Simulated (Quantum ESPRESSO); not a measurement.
# Infrared spectrum of InAs from first principles

InAs (space group F4̄3m, No. 216), with a = 6.016 Å. The modes were computed with LDA in Quantum ESPRESSO (a plane-wave cutoff of 680 eV and 8 × 8 × 8 k-points), at the computed lattice constants. Each line is drawn with a width of 6 cm⁻¹, chosen for the plot; the lines are those of transverse modes, and the longitudinal ones of polar modes lie higher.

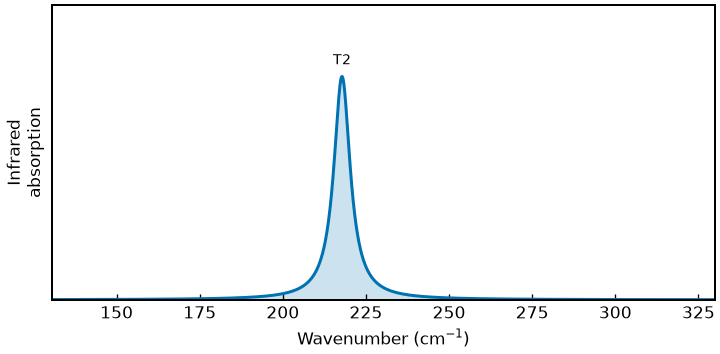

With two atoms in the primitive cell there are 3 optical modes. The two transverse ones lie at 217.8 cm⁻¹; the longitudinal one is lifted by its electric field.

Measured cost of this study's runs, whether or not they are used above (LDA, InAs, 2 atoms, k-mesh 8×8×8, cutoff 50 Ry), on shared hosts:

| program | run | hardware | wall time |
| --- | --- | --- | --- |
| Quantum ESPRESSO's pw.x | SCF | 8 MPI ranks of Intel Xeon Platinum 8581C at 2.30GHz (Emerald Rapids) | 5.8 s |
| Quantum ESPRESSO's ph.x | phonons by linear response | 8 MPI ranks of Intel Xeon Platinum 8581C at 2.30GHz (Emerald Rapids) | 82 s |
| Quantum ESPRESSO's dynmat.x | zone-centre modes, IR and Raman | 1 thread of Intel Xeon Platinum 8581C at 2.30GHz (Emerald Rapids) | 0.57 s |

Each time is that of one step. Some steps read the files of earlier runs, which need not all be listed here.

[This study's Quantum ESPRESSO runs used version 7.5.]
